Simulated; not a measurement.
# How much light MgTe reflects

MgTe in the cubic space group F4̄3m; a = 6.464 Å. The run used r²SCAN, from independent transitions between the bands, on a mesh of 8 × 8 × 8 k-points, with Gaussian lines of 0.17 eV full width. The curve follows from the dielectric function.

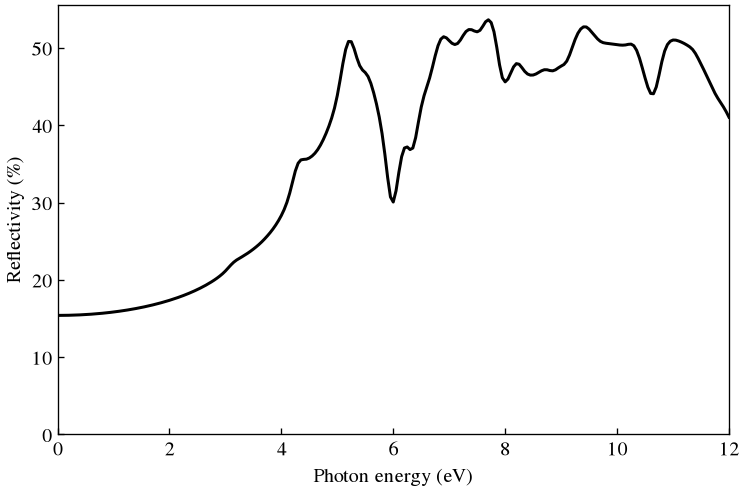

At normal incidence a surface in air reflects 17.4 % of light of 2.0 eV.

Weak waves in the curves can still stem from the k-mesh. Excitons are missing, so measured absorption is stronger near its onset. Local fields are left out too. Since r²SCAN tends to underestimate gaps, a measured spectrum probably starts at higher energy, and what the run absorbs below the true gap is an error of the functional. Spin–orbit coupling, sizeable for Te, isn't included. MgTe normally takes another structure (P6₃mc).

Unless a measurement is named, the values are calculated.

The run (SCF and optical response, r2SCAN, MgTe, 2 atoms, k-mesh 6×6×6, cutoff 500 eV, dense mesh 8×8×8) took 15 s on 4 threads of Intel Xeon Platinum 8259CL at 2.50GHz (Skylake/Cascade Lake), shared host.
